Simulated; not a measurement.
## Charge state +1 of H_i (antibonding, by P) in BP (F-43m)

Aim: the structure, spin and electronic states of H_i (antibonding, by P) in BP (F-43m) with charge +1. The model is a cell of 54 host atoms with 1 H put in.

Program: an electronic-structure code. Level of theory: plane-wave PAW DFT, r2SCAN and HSE06; relaxation and single points of a defect supercell at fixed charge in a uniform background. Results are calculated unless marked as measured.

### Step 1. Starting point

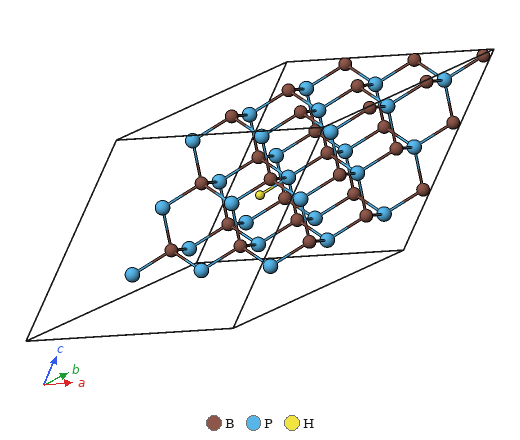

Start, viewed from a free direction; boron brown, phosphorus blue, hydrogen yellow.

The cell holds 55 atoms: 27 B, 27 P and 1 H. Cell: a = 9.623 Å, b = 9.623 Å, c = 9.623 Å, α = 60.0°, β = 60.0°, γ = 60.0°. It derives from BP (space group F-43m). Nearest the centre at fractional (0.189, 0.523, 0.523): H55 at 0.00 Å, P10 at 1.43 Å, B17 at 2.01 Å, B29 at 2.01 Å, B33 at 2.01 Å, P46 at 2.20 Å, P8 at 2.20 Å, P4 at 2.20 Å. The cell carries charge +1.

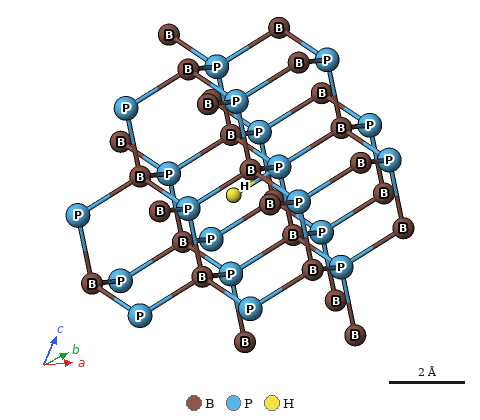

The atoms within 5 Å of the centre.

Coordinates:

```xyz
55
Lattice="0.0000 6.8046 6.8046 6.8046 0.0000 6.8046 6.8046 6.8046 0.0000" Properties=species:S:1:pos:R:3 pbc="T T T"
B     0.0000    0.0000    0.0000
P     3.4023    3.4023    3.4023
B     2.2682    2.2682    0.0000
P     5.6705    5.6705    3.4023
B     4.5364    4.5364    0.0000
P     7.9386    7.9386    3.4023
B     2.2682    0.0000    2.2682
P     5.6705    3.4023    5.6705
B     4.5364    2.2682    2.2682
P     7.9386    5.6705    5.6705
B     6.8046    4.5364    2.2682
P    10.2068    7.9386    5.6705
B     4.5364    0.0000    4.5364
P     7.9386    3.4023    7.9386
B     6.8046    2.2682    4.5364
P    10.2068    5.6705    7.9386
B     9.0727    4.5364    4.5364
P    12.4750    7.9386    7.9386
B     0.0000    2.2682    2.2682
P     3.4023    5.6705    5.6705
B     2.2682    4.5364    2.2682
P     5.6705    7.9386    5.6705
B     4.5364    6.8046    2.2682
P     7.9386   10.2068    5.6705
B     2.2682    2.2682    4.5364
P     5.6705    5.6705    7.9386
B     4.5364    4.5364    4.5364
P     7.9386    7.9386    7.9386
B     6.8046    6.8046    4.5364
P    10.2068   10.2068    7.9386
B     4.5364    2.2682    6.8046
P     7.9386    5.6705   10.2068
B     6.8046    4.5364    6.8046
P    10.2068    7.9386   10.2068
B     9.0727    6.8046    6.8046
P    12.4750   10.2068   10.2068
B     0.0000    4.5364    4.5364
P     3.4023    7.9386    7.9386
B     2.2682    6.8046    4.5364
P     5.6705   10.2068    7.9386
B     4.5364    9.0727    4.5364
P     7.9386   12.4750    7.9386
B     2.2682    4.5364    6.8046
P     5.6705    7.9386   10.2068
B     4.5364    6.8046    6.8046
P     7.9386   10.2068   10.2068
B     6.8046    9.0727    6.8046
P    10.2068   12.4750   10.2068
B     4.5364    4.5364    9.0727
P     7.9386    7.9386   12.4750
B     6.8046    6.8046    9.0727
P    10.2068   10.2068   12.4750
B     9.0727    9.0727    9.0727
P    12.4750   12.4750   12.4750
H     7.1123    4.8441    4.8441
```

Known beforehand: the electronic dielectric constant, 9.31, and the static one, 9.42, computed on the host (DFPT, PBEsol, on the r2SCAN cell), and a cell off the functional's own equilibrium shifts the ionic part.

The cell's shortest repeat is 9.6 Å.

### Step 2. Relaxing the atoms, r2SCAN

Each atom starts 0.05 Å or so off its site in a random direction: a symmetric start keeps its symmetry, and would miss off-centre moves and Jahn–Teller distortions. Forces are taken on a 2×2×2 shifted mesh. The cell holds 1 electron fewer than the neutral one, with a uniform background that keeps it neutral on the whole.

The input, qp1.relax/input.yaml:

```yaml
crystal:
  lattice:
    - [0.0, 2.26818541, 2.26818541]
    - [2.26818541, 0.0, 2.26818541]
    - [2.26818541, 2.26818541, 0.0]
  atoms:
    - { symbol: B, position: [0.0, 0.0, 0.0] }
    - { symbol: P, position: [0.75, 0.75, 0.75] }
  supercell: [3, 3, 3]
  defects:
    - { interstitial: { symbol: H, position: [0.189277, 0.522611, 0.522611] } }
total_charge: 1
basis:
  ecutwfc: 500
  xc_grid: 2
hamiltonian:
  xc: r2scan
  pseudopotentials: { kind: paw, paw: { folder: soft_1 } }
kpoints:
  mp_grid: { grid: [2, 2, 2], shift: [0.5, 0.5, 0.5] }
scf:
  occupations: { method: fixed }
  max_iter: 80
output:
  forces: true
  charged_corrections:
    epsilon: 9.31
    static_epsilon: 9.42
    defect_position: [0.189277, 0.522611, 0.522611]
relax:
  f_tol: 0.02
  max_steps: 60
  random_displacement: { amplitude: 0.05, seed: 8338 }
checkpoint:
  write: "../qp1.relax.run"
  compress: false
  write_wavefunctions: true
  write_every: 100000
```

Launch:

```console
$ dft run input.yaml --threads 4 --pin off --max-ram 14131MiB --backend cpu --events-out ev --progress --plain --runs-dir out
```

Numbers of over 12 decimals in the logs are rounded to 6 here.

Output:

```text
[... repeated set-up lines and file paths are left out, and long positions are rounded to six places ...]
Engine: dft, aarch64-unknown-linux-gnu
Pseudopotentials: kind: paw
Pseudopotential: B, paw, valence charge 3, recommended cutoff 500 eV (meta_gga), soft_1/B.paw
Pseudopotential: P, paw, valence charge 5, recommended cutoff 500 eV (meta_gga), soft_1/P.paw
Pseudopotential: H, paw, valence charge 1, recommended cutoff 500 eV (meta_gga), soft_1/H.paw
Functional definition: r2SCAN
  parameter k0 = 0.174
  parameter k1 = 0.065
  parameter a1 = 4.9479
  exchange = r2scan_x(k0 = k0, k1 = k1, a1 = a1)
  correlation = r2scan_c
Crystal: 55 atoms, lattice volume = 630.129 Å³
Basis set: ecut = 500 eV, 16049 PW (Γ), exchange–correlation on 144×144×144 points (8 copies of the dense FFT grid, shifted against one another)
Bands: 163, of which v1, the nominal top of the filled ones, is band 108 counted from 1 (107 counted from 0)
Symmetry: 1 space group operations
k-points: 4 of 8 (time reversal used)
Non-local potential: B, projectors of the file, l = 0: 2, l = 1: 2, l = 2: 1
Non-local potential: P, projectors of the file, l = 0: 2, l = 1: 2, l = 2: 1
Non-local potential: H, projectors of the file, l = 0: 2, l = 1: 1
PAW form: soft (Blöchl's): semilocal exchange-correlation on the pseudo side does not see the compensation charge
PAW frozen core: B, regenerated for the run's functional (the file was generated under x = pbe(κ = 0.804, μ = 0.219515), c = pbe(β = 0.066725))
PAW frozen core: P, regenerated for the run's functional (the file was generated under x = pbe(κ = 0.804, μ = 0.219515), c = pbe(β = 0.066725))
PAW one-centre angular grid: B, 302 points (default); XC on 223 of its mesh's 2233 points in the sphere
PAW one-centre angular grid: P, 302 points (default); XC on 160 Gauss nodes
PAW one-centre angular grid: H, 302 points (default); XC on 160 Gauss nodes
Initial density: superposition of atomic densities (chi_scale 0.1, normalization cell, long waves kept (reshape's long-wave potential 0.01 eV rms))
Initial wavefunctions: pseudopotential atomic-orbital guess
Functional: x = r2scan, c = r2scan; τ floored in thin density (d = 2e-4 eV/Å³)
SCF iter   1: F=—  HF=-24781.944555 eV  |F-HF|=—  |Δ(HF+E_count)|=         —  Δρ=8.66e-2  dr2=5.13e1  dr2_τ=5.69e0  ethr=3.10e-3  ⟨swp⟩=5.0  Hψ=2322  notcnv=0  defer=208
preconditioner: auto → Resta (q_TF=auto, 2.282 Å⁻¹)  ε∞=4.5  [insulator: Δε(μ)=0.313 eV  Ē_g=11.698 eV  n_scr=136 (ndim 8)  ℏωp=21.7 eV  f_vac=0.000  ε∞_Penn≈4.5]
SCF iter   2: F=—  HF=-24772.326050 eV  |F-HF|=—  |Δ(HF+E_count)|=    9.62e0  Δρ=4.29e-2  dr2=1.11e1  dr2_τ=2.49e-1  ethr=3.10e-3  ⟨swp⟩=3.0  Hψ=1150  notcnv=0  defer=211
SCF iter   3: F=—  HF=-24771.361892 eV  |F-HF|=—  |Δ(HF+E_count)|=   9.64e-1  Δρ=1.08e-2  dr2=1.21e0  dr2_τ=2.99e-2  ethr=3.10e-3  ⟨swp⟩=3.0  Hψ=875  notcnv=0  defer=209
SCF iter   4: F=—  HF=-24771.344919 eV  |F-HF|=—  |Δ(HF+E_count)|=   1.70e-2  Δρ=4.00e-3  dr2=2.55e-1  dr2_τ=7.48e-3  ethr=5.62e-4  ⟨swp⟩=3.0  Hψ=707  notcnv=0  defer=212
SCF iter   5: F=—  HF=-24771.318868 eV  |F-HF|=—  |Δ(HF+E_count)|=   2.61e-2  Δρ=1.88e-3  dr2=4.07e-2  dr2_τ=6.83e-4  ethr=1.18e-4  ⟨swp⟩=2.8  Hψ=697  notcnv=0  defer=212
SCF iter   6: F=—  HF=-24771.314483 eV  |F-HF|=—  |Δ(HF+E_count)|=   4.39e-3  Δρ=4.41e-4  dr2=1.99e-3  dr2_τ=5.32e-5  ethr=1.88e-5  ⟨swp⟩=3.8  Hψ=796  notcnv=0  defer=212
SCF iter   7: F=—  HF=-24771.314171 eV  |F-HF|=—  |Δ(HF+E_count)|=   3.12e-4  Δρ=9.09e-5  dr2=8.70e-5  dr2_τ=5.19e-6  ethr=9.21e-7  ⟨swp⟩=2.5  Hψ=930  notcnv=0  defer=212
SCF iter   8: F=—  HF=-24771.314166 eV  |F-HF|=—  |Δ(HF+E_count)|=   5.05e-6  Δρ=3.66e-5  dr2=1.38e-5  dr2_τ=4.59e-7  ethr=4.63e-9  ⟨swp⟩=6.0  Hψ=2167  notcnv=0
SCF iter   9: F=-24771.314165 eV  HF=-24771.314165 eV  |F-HF|=2.83e-7  |Δ(HF+E_count)|=   1.10e-6  Δρ=8.72e-6  dr2=6.33e-7  dr2_τ=2.02e-8  ethr=4.63e-9  ⟨swp⟩=4.2  Hψ=1781  notcnv=0
SCF 1 converged in 9 iterations: F = -24771.314165 eV  dr2 = 6.33e-7
  greatest PAW one-centre occupation: 0.765 electrons in one spin orbital (limit 2), on the P atom at site 45 (counted from 0), in its partial waves of l = 0
relax step   1: F+E_penalty+E_count = -24771.31416453 eV  Δ(F+E_penalty+E_count) = +0.000e0 eV  max|allowed force component| = 1.739e0 eV/Å  Δτ_max = 0.0000 Å  (9 SCF iters, dr2 threshold 1.00e-5 eV, accepted)
[... the SCF cycles and remarks between the steps are left out from here to the last step ...]
relax step   2: F+E_penalty+E_count = -24772.39327863 eV  Δ(F+E_penalty+E_count) = -1.079e0 eV  max|allowed force component| = 9.330e-1 eV/Å  Δτ_max = 0.0690 Å  (7 SCF iters, dr2 threshold 1.00e-4 eV, accepted)
relax step   3: F+E_penalty+E_count = -24772.77611547 eV  Δ(F+E_penalty+E_count) = -3.828e-1 eV  max|allowed force component| = 6.618e-1 eV/Å  Δτ_max = 0.2000 Å  (5 SCF iters, dr2 threshold 5.44e-5 eV, accepted)
relax step   4: F+E_penalty+E_count = -24772.98555580 eV  Δ(F+E_penalty+E_count) = -2.094e-1 eV  max|allowed force component| = 1.044e0 eV/Å  Δτ_max = 0.1950 Å  (5 SCF iters, dr2 threshold 1.00e-4 eV, accepted)
relax step   5: F+E_penalty+E_count = -24773.23968280 eV  Δ(F+E_penalty+E_count) = -2.541e-1 eV  max|allowed force component| = 1.310e0 eV/Å  Δτ_max = 0.1950 Å  (4 SCF iters, dr2 threshold 1.00e-4 eV, accepted)
relax step   6: F+E_penalty+E_count = -24773.54520608 eV  Δ(F+E_penalty+E_count) = -3.055e-1 eV  max|allowed force component| = 1.304e0 eV/Å  Δτ_max = 0.1951 Å  (4 SCF iters, dr2 threshold 1.00e-4 eV, accepted)
relax step   7: F+E_penalty+E_count = -24773.75787851 eV  Δ(F+E_penalty+E_count) = -2.127e-1 eV  max|allowed force component| = 1.313e0 eV/Å  Δτ_max = 0.1951 Å  (4 SCF iters, dr2 threshold 1.00e-4 eV, accepted)
relax step   8: F+E_penalty+E_count = -24773.83040560 eV  Δ(F+E_penalty+E_count) = -7.253e-2 eV  max|allowed force component| = 4.199e-1 eV/Å  Δτ_max = 0.0898 Å  (4 SCF iters, dr2 threshold 1.00e-4 eV, accepted)
relax step   9: F+E_penalty+E_count = -24773.86236868 eV  Δ(F+E_penalty+E_count) = -3.196e-2 eV  max|allowed force component| = 7.812e-1 eV/Å  Δτ_max = 0.1721 Å  (5 SCF iters, dr2 threshold 1.80e-5 eV, accepted)
relax step  10: F+E_penalty+E_count = -24773.92978307 eV  Δ(F+E_penalty+E_count) = -6.741e-2 eV  max|allowed force component| = 3.622e-1 eV/Å  Δτ_max = 0.0678 Å  (4 SCF iters, dr2 threshold 6.24e-5 eV, accepted)
relax step  11: F+E_penalty+E_count = -24773.96674134 eV  Δ(F+E_penalty+E_count) = -3.696e-2 eV  max|allowed force component| = 2.338e-1 eV/Å  Δτ_max = 0.1657 Å  (4 SCF iters, dr2 threshold 2.82e-5 eV, accepted)
relax step  12: F+E_penalty+E_count = -24773.97146696 eV  Δ(F+E_penalty+E_count) = -4.726e-3 eV  max|allowed force component| = 4.086e-2 eV/Å  Δτ_max = 0.0831 Å  (4 SCF iters, dr2 threshold 1.18e-5 eV, accepted)
SCF iter   1: F=—  HF=-24773.971803 eV  |F-HF|=—  |Δ(HF+E_count)|=         —  Δρ=7.10e-4  dr2=1.61e-3  dr2_τ=3.10e-4  ethr=7.68e-6  ⟨swp⟩=6.0  Hψ=1355  notcnv=0  defer=212
SCF iter   2: F=—  HF=-24773.972085 eV  |F-HF|=—  |Δ(HF+E_count)|=   2.82e-4  Δρ=3.97e-4  dr2=4.80e-4  dr2_τ=1.21e-5  ethr=7.45e-7  ⟨swp⟩=2.0  Hψ=928  notcnv=0  defer=212
SCF iter   3: F=—  HF=-24773.972139 eV  |F-HF|=—  |Δ(HF+E_count)|=   5.36e-5  Δρ=2.65e-5  dr2=3.18e-6  dr2_τ=1.96e-7  ethr=2.22e-7  ⟨swp⟩=2.0  Hψ=737  notcnv=0  defer=212
SCF iter   4: F=—  HF=-24773.971931 eV  |F-HF|=—  |Δ(HF+E_count)|=   2.08e-4  Δρ=8.82e-6  dr2=4.55e-7  dr2_τ=1.67e-8  ethr=1.47e-9  ⟨swp⟩=2.5  Hψ=996  notcnv=0  defer=208
SCF iter   5: F=-24773.971931 eV  HF=-24773.971931 eV  |F-HF|=3.13e-8  |Δ(HF+E_count)|=   1.70e-7  Δρ=2.01e-6  dr2=4.62e-8  dr2_τ=2.65e-9  ethr=4.63e-11  ⟨swp⟩=5.0  Hψ=2284  notcnv=0
SCF 13 converged in 5 iterations: F = -24773.971931 eV  dr2 = 4.62e-8
relax step  13: F+E_penalty+E_count = -24773.97193081 eV  Δ(F+E_penalty+E_count) = -4.639e-4 eV  max|allowed force component| = 1.443e-2 eV/Å  Δτ_max = 0.0311 Å  (5 SCF iters, accepted)
NSCF: frozen V_eff on 4 k-points
the band table was solved once a step of the walk had ended and its energy, with any forces and stress, was formed, with the checks that follow a solve (3960 applications of the Hamiltonian). They found nothing against the state; [...]
iter 1 solved again at ethr=2.14e-11 eV; its pass at ethr=3.10e-3 eV (dr2=4.61e-8 eV) is discarded
SCF iter   1: F=—  HF=-24773.971931 eV  |F-HF|=—  |Δ(HF+E_count)|=         —  Δρ=2.00e-6  dr2=4.62e-8  dr2_τ=2.65e-9  ethr=2.14e-11  ⟨swp⟩=1.0  Hψ=1820  notcnv=0
SCF iter   2: F=-24773.971931 eV  HF=-24773.971931 eV  |F-HF|=3.62e-9  |Δ(HF+E_count)|=   7.06e-9  Δρ=8.87e-7  dr2=6.36e-9  dr2_τ=1.22e-10  ethr=2.14e-11  ⟨swp⟩=4.0  Hψ=1745  notcnv=0
SCF 14 converged in 2 iterations: F = -24773.971931 eV  dr2 = 6.36e-9
NSCF: frozen V_eff on 4 k-points
the band table was solved once a step of the walk had ended and its energy, with any forces and stress, was formed, with the checks that follow a solve (2507 applications of the Hamiltonian). They found nothing against the state; [...]
SCF converged after 2 iterations
Free energy (F): -24773.971931 eV
Harris-Foulkes:  -24773.971931 eV  (|F-HF|=3.62e-9)
Internal energy: -24773.971931 eV  (E = F + TS)
E sigma→0 (E₀):  -24773.971931 eV
Fermi energy:    8.982961 eV
--- Per-component energies (eV) ---
  E_band       = 507.680194
  E_kinetic    = 3264.112320
  E_local      = -1648.161947  (includes V_loc(G=0)·N_el)
  E_nonlocal   = 1048.103563
  E_hartree    = 465.825691
  E_xc         = -2742.139753
  E_vxc        = -2944.918316  (∫ρ·V_xc dr)
  E_paw        = -17432.175700  (= ΣΔE_a)
  E_vpaw       = -276.678258  (= ΣTr[D̂ρ^β])
  E_aug_tail   = -0.000075  (compensation charges beyond the density's cutoff)
  E_vtau       = 133.571455  (kinetic-family band-sum trace: ∫τ·v_τ [+ j·A + Jᵃ·Aᵃ] dr)
  E_ewald      = -7726.585350
  E_core_change = -2.950681  (= ΣΔE_core)
  E_smearing   = -0.000000  (= −TS)
  E_closure    = -0.000000  (closes the sum)
  E_deformation_potential = 16.295632  (in the stress; not in F)
  Σ components = -24773.971931   (vs F -24773.971931, Δ=0.00e0)
--- Forces (eV/Å), atoms counted from 1 ---
  atom   1  B     -0.00038555     0.00114492     0.00010211
  atom   2  P     -0.00053201     0.00032036    -0.00015557
  [... 1 atom left out ...]
  atom   4  P     -0.00274246    -0.00102534     0.00331964
  [... 3 atoms left out ...]
  atom   8  P      0.00252013    -0.00052360    -0.00089998
  [... 1 atom left out ...]
  atom  10  P      0.00411765     0.00537326     0.00908683
  atom  11  B      0.00040683    -0.00074201     0.00039722
  [... 3 atoms left out ...]
  atom  15  B     -0.00292198     0.00036132     0.00150977
  [... 1 atom left out ...]
  atom  17  B      0.00211588    -0.01335701    -0.01421994
  [... 11 atoms left out ...]
  atom  29  B     -0.00427886     0.00207658    -0.00275320
  [... 3 atoms left out ...]
  atom  33  B     -0.00020642    -0.00122653     0.00145105
  [... 12 atoms left out ...]
  atom  46  P     -0.00635437     0.00351473     0.00150724
  [... 8 atoms left out ...]
  atom  55  H      0.00341253    -0.01002076    -0.01265179
  max |Σ_I F_I| component: 7.29e-3 eV/Å
--- Charged-cell corrections in eV (Makov–Payne, q = +1.000 e, ε = 9.420) ---
  F (periodic)     = -24773.971931  (uncorrected; the corrections below are reported, never added to it)
  E_corr1          = +0.257494  (monopole, q²α_M/2εL)
  F Makov-Payne    = -24773.714437  (F + E_corr1; no measured alignment; for a localised charge, not one spread in a band: unchecked)
  no potential alignment in this run, which stands beside a crystal: run the host's input off dft write-host-input, and read the two finished runs by dft place-levels (neither reads a slab, a wire or a sheet, whose cell leaves a vacuum)
--- Band table (eV) ---
  k-point 0: bands = ["-7.0181", "-6.0083", "-5.5222", "-5.3015", [... 155 left out ...] "15.6043", "15.7147", "15.7247", "16.6276"]
  k-point 1: bands = ["-6.7263", "-6.2878", "-5.9534", "-5.6269", [... 155 left out ...] "15.6541", "15.7142", "15.8330", "15.8478"]
  [... further k-points left out ...]
--- Relaxed structure (13 steps of the walk, 13 accepted, 0 SCFs on fresh bases) ---
  F+E_penalty+E_count = -24773.97193081 eV   max|allowed force component| = 1.443e-2 eV/Å
  atoms:
    - { symbol: B, position: [0.002248, -0.000856, -0.002080] }
    - { symbol: P, position: [0.253045, 0.248970, 0.247711] }
    [... 1 atom left out ...]
    - { symbol: P, position: [0.252123, 0.250579, 0.580197] }
    [... 3 atoms left out ...]
    - { symbol: P, position: [0.252444, 0.581409, 0.249166] }
    [... 1 atom left out ...]
    - { symbol: P, position: [0.289793, 0.570045, 0.568886] }
    - { symbol: B, position: [0.001407, 0.333215, 0.665451] }
    [... 3 atoms left out ...]
    - { symbol: B, position: [0.001557, 0.666669, 0.331919] }
    [... 1 atom left out ...]
    - { symbol: B, position: [-0.032430, 0.677487, 0.675980] }
    [... 11 atoms left out ...]
    - { symbol: B, position: [0.342574, 0.326256, 0.664543] }
    [... 3 atoms left out ...]
    - { symbol: B, position: [0.343635, 0.665449, 0.324533] }
    [... 12 atoms left out ...]
    - { symbol: P, position: [0.907793, 0.583069, 0.581821] }
    [... 8 atoms left out ...]
    - { symbol: H, position: [0.114595, 0.600736, 0.589072] }
```

It took 3.9 min on 4 threads of Arm Neoverse V2, shared host; peak memory 3 GiB; 15 min of CPU time.

The steps of the relaxation:

| step | energy less that of the first step (eV) | largest force component (eV/Å) |
| --- | --- | --- |
| 1 | 0.0000 | 1.7391 |
| 2 | -1.0791 | 0.9330 |
| 3 | -1.4620 | 0.6618 |
| 4 | -1.6714 | 1.0444 |
| 5 | -1.9255 | 1.3099 |
| 6 | -2.2310 | 1.3040 |
| 7 | -2.4437 | 1.3130 |
| 8 | -2.5162 | 0.4199 |
| 9 | -2.5482 | 0.7812 |
| 10 | -2.6156 | 0.3622 |
| 11 | -2.6526 | 0.2338 |
| 12 | -2.6573 | 0.0409 |
| 13 | -2.6578 | 0.0144 |

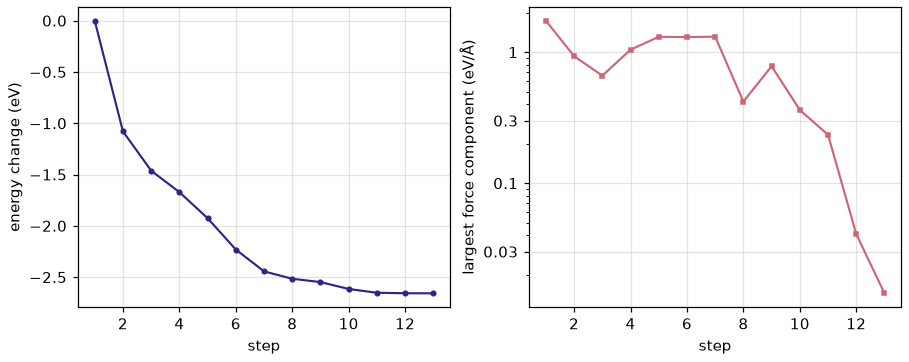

Energy and largest force along the relaxation.

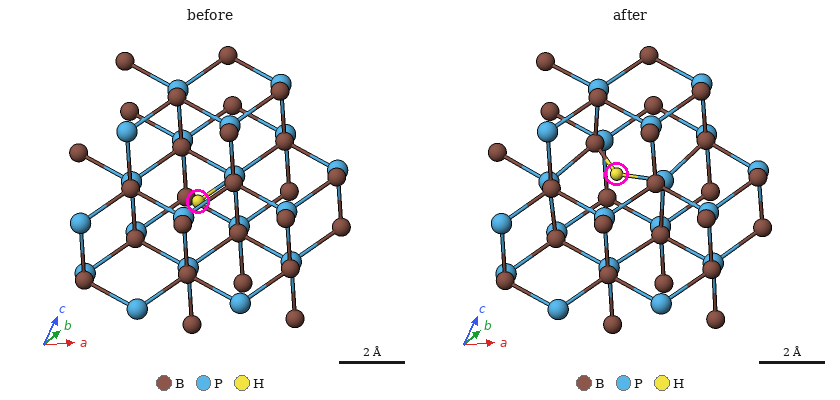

Before and after: the atoms that start within 5 Å of the centre. H55, which moves most, is ringed if it is among them.

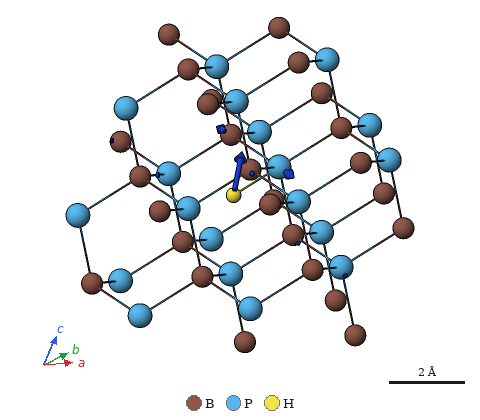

Displacements in the relaxation from the typed sites near the centre, exaggerated, the mean shift taken out; the longest in the cell stands for 0.99 Å.

The atoms that moved most (Å, from the sites as typed, ahead of the random displacement, the mean shift of all atoms taken out):

| atom | dx | dy | dz | length |
| --- | --- | --- | --- | --- |
| H55 | 0.988 | -0.057 | 0.012 | 0.990 |
| P10 | -0.184 | 0.172 | 0.169 | 0.303 |
| B17 | 0.141 | -0.158 | -0.158 | 0.265 |
| P46 | -0.008 | -0.071 | -0.073 | 0.103 |
| B33 | -0.064 | 0.009 | 0.051 | 0.082 |
| B29 | -0.058 | 0.048 | 0.004 | 0.075 |
| P26 | -0.053 | 0.016 | 0.030 | 0.063 |
| B53 | 0.012 | -0.041 | -0.042 | 0.060 |

The largest force component ends at 0.0144 eV/Å, within the tolerance of 0.02 eV/Å. The energy fell by 2.66 eV, counted from the randomly displaced start.

Neighbours of H55 at the end:

| atom | distance (Å) |
| --- | --- |
| B17 | 1.279 |
| P10 | 1.483 |
| P46 | 2.117 |
| B33 | 2.430 |
| B29 | 2.489 |
| P52 | 2.672 |
| P48 | 2.727 |
| B15 | 2.853 |
| B11 | 2.910 |

Among the atoms that came to bonding distance: B17–H55 1.28 Å (from 2.01).

(Continued in part 2 of 2.)

[Logs are printed without paths, hosts, clocks, repeated set-up lines and the standing remarks that a program may print on its own settings, such as how far it seeks lower states.]

[Hosts, paths, dates, database ids (printed as entryN), source tags and the programs' standing remarks are cut or masked in the printed files.]

[A defect's name tells the site on which it was built; relaxed atoms can leave that site.]

[For some hosts the program warned that the k-mesh of the response run may be too coarse for force constants and the static dielectric constant; such warnings are not shown here.]
